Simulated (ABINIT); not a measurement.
# Electron bands of TlBr

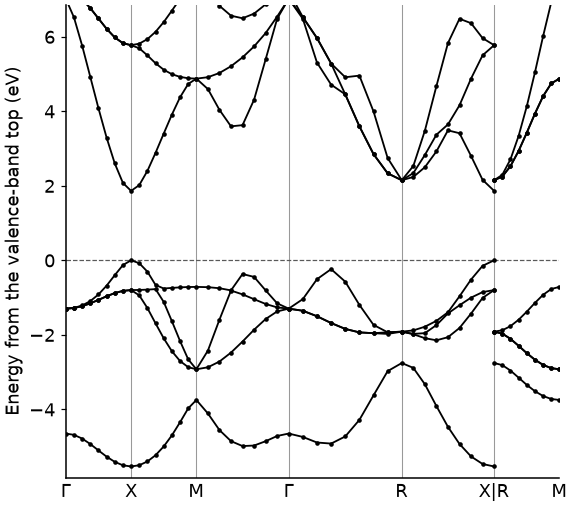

TlBr in the cubic space group Pm3̄m, a = 3.980 Å. These bands were computed with PBE in ABINIT (a plane-wave cutoff of 735 eV). Dots are the computed points. Zero is the top of the valence band.

Both band edges lie at X on this path. The gap is 1.86 eV and direct on this path, to within 0.01 eV. The uppermost set of filled bands, four in number, spans 5.5 eV on these lines. PBE as a rule gives too small a gap, so the measured one is probably larger. Spin–orbit coupling is left out; with Tl in the crystal it would split and shift some of these bands, gaps included.

| point | highest filled (eV) | lowest empty (eV) | difference (eV) |
| --- | --- | --- | --- |
| Γ | −1.30 | 7.02 | 8.32 |
| X | 0.00 | 1.86 | 1.86 |
| M | −0.71 | 4.88 | 5.59 |
| R | −1.92 | 2.15 | 4.06 |

Some of these levels lie outside the frame of the plot.

Wall times in the study that this comes from, which may hold more runs than are used here (ABINIT, PBE, TlBr, 2 atoms, cutoff 27 Ha), all on 4 MPI ranks of Arm Neoverse V1, shared host:

| run | k-mesh | wall time |
| --- | --- | --- |
| SCF | 6×6×6 | 8.5 s |
| bands | – | 10 s |

Each time is that of one step. Some steps read the files of earlier runs, which need not all be listed here.
